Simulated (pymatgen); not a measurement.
# Diffraction lines of Mg

Mg is hexagonal, space group P6₃/mmc (No. 194). The X-ray powder pattern was calculated from the crystal structure from 5° to 65° for Cu Kα₁ radiation (1.5406 Å) (kinematic theory, neutral, spherical atoms, the atoms at rest). Lines under 1 % of the strongest are left out.

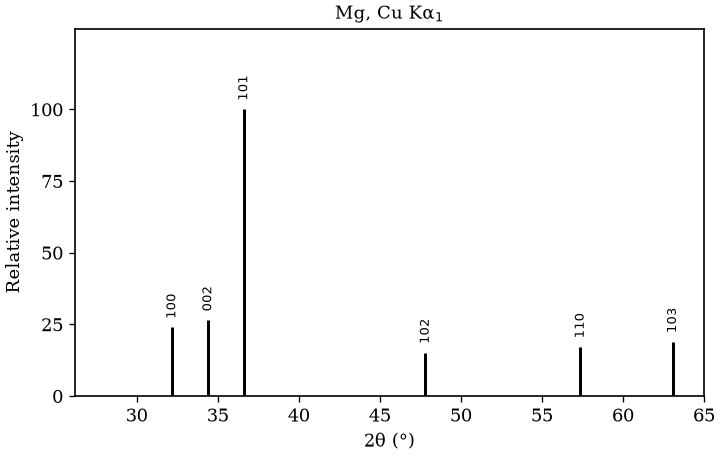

**What d belongs to the highest line, at 2θ = 36.61°?** d = λ / (2 sin θ) = 1.5406 / (2 × sin 18.305°) = 2.453 Å; the planes are (101).

**Where would the line at 34.40° stand with Co Kα radiation (1.79026 Å)?** The spacing stays at 2.605 Å, so sin θ = 1.79026 / (2 × 2.605) = 0.3436 and 2θ = 40.2°.

**(100) stands at 32.18° and (002) at 34.40°. What are a and c of this hexagonal cell?** (100) gives a = d√(4(h² + hk + k²)/3) = 2.779 × 1.155 = 3.21 Å; (002) gives c = 2d = 2 × 2.605 = 5.21 Å.

Run time: 1.2 s on 1 thread of Arm Neoverse V2, shared host (pymatgen, X-ray powder pattern, Mg).
